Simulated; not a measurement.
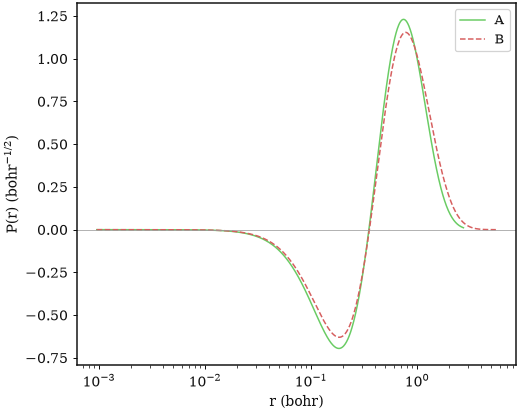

Two charge states of iodine were computed: I¹¹⁺ in [Kr] 4d6 (high spin); I⁵⁺ in [Kr] 4d10 5s2. All numbers are computed, not measured: scalar-relativistic Kohn-Sham, BLYP, spin-polarised, spherical densities, finite nucleus (the in-house radial solver).

The plot shows P(r) = r R(r) of the 4d down orbital in both runs (large components where relativistic).

Q: Which curve belongs to which run?

Answer: A is I¹¹⁺ in [Kr] 4d6 (high spin) (⟨r⟩ = 0.826 bohr, eigenvalue −235.3 eV); B is I⁵⁺ in [Kr] 4d10 5s2 (⟨r⟩ = 0.908 bohr, eigenvalue −108.2 eV). Fewer electrons screen less, so the orbital shrinks.

Timing: of two timed runs behind this, the shorter needed 0.27 s of wall time and the longer 0.29 s, on one thread (processor not recorded).
